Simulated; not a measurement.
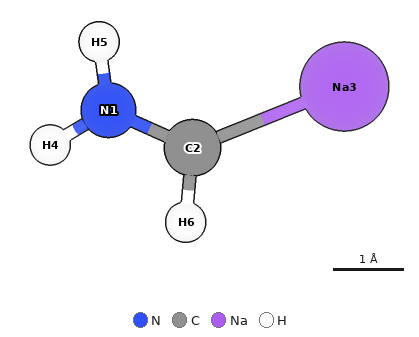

Figure 1. The structure (ball-and-stick view, seen on its broad side; atoms are numbered from 1 in the order of the input). Sticks mark near contacts. Bond lengths as drawn: C–H 1.10 Å, C–N 1.33 Å, C–Na 2.43 Å and H–N 1.01 Å.

Run report: CH₃NNa, single-point calculation

CH₃NNa, multiplicity 2, SMILES N[CH][Na], computed with UKS r2SCAN-D4/def2-TZVPP.

The geometry is a minimum found at another level. The geometry comes from this level: PBE0-D4/def2-TZVP.

### Input
```yaml
crystal:
  periodic: [false, false, false]
  atoms:
    - {symbol: N, position_ang: [-0.518366, 0.297411, -0.572799]}
    - {symbol: C, position_ang: [0.278449, 0.121691, 0.475417]}
    - {symbol: Na, position_ang: [2.257362, -1.261256, 0.751025]}
    - {symbol: H, position_ang: [-1.524138, 0.395907, -0.525097]}
    - {symbol: H, position_ang: [-0.135927, 0.320977, -1.504727]}
    - {symbol: H, position_ang: [-0.357381, 0.125260, 1.376190]}
basis:
  gaussian: {orbitals: def2-TZVPP}
magnetization: {spin_polarized: true, initial_magnetization: 1}
hamiltonian: {xc: r2scan, dispersion: d4}
```

Run on 2 threads of Arm Neoverse V2, 23 GiB of memory available, shared host.

Run as:
```bash
dft run in.yaml --threads 2 --pin off --events-out ev --progress --plain --max-ram 4352MiB
```

### Output
```
Functional definition: r2SCAN
  name "r2SCAN"
  cite "Furness, Kaplan, Ning, Perdew & Sun, J. Phys. Chem. Lett. 11, 8208 (2020) doi:10.1021/acs.jpclett.0c02405"
  cite "Furness, Kaplan, Ning, Perdew & Sun, J. Phys. Chem. Lett. 11, 9248 (2020) doi:10.1021/acs.jpclett.0c03077"
  parent r2scan
  parameter k0 = 0.174
  parameter k1 = 0.065
  parameter a1 = 4.9479
  exchange = r2scan_x(k0 = k0, k1 = k1, a1 = a1)
  correlation = r2scan_c
789 factors; their error is unknown
mean field evaluation 1: about -6975.7312 eV, gradient 5.0e1 eV
mean field evaluation 2: about -6859.2653 eV, gradient 1.1e2 eV
mean field evaluation 4: about -6986.9203 eV, gradient 1.5e1 eV
mean field evaluation 8: about -6988.4467 eV, gradient 4.2e-1 eV
mean field evaluation 16: about -6988.4397 eV, gradient 4.6e-3 eV
mean field evaluation 32: about -6988.0515 eV, gradient 3.0e-5 eV
mean field -6988.43965287 eV, -256.8204203085 hartree, gradient 3.3e-5 eV, S^2 0.761063; 1 other end points of the search recorded, 0 dependent functions left out
reference -6988.43969907 eV, -256.8204220062 hartree; 14, 13 occupied and 122, 123 virtual orbitals, 789 factors
Total energy: -6988.45601135 eV, -256.8210214716 hartree
```

### Key numbers

```tsv
quantity	value
outcome	converged
total energy	−6988.4560 eV
mean-field energy	−6988.4397 eV
dispersion energy	−0.0163 eV
⟨S²⟩	0.761
SCF solution under orbital rotations	stable
wall time	9.5 s (CPU time 19 s)
peak memory	0.3 GiB
```
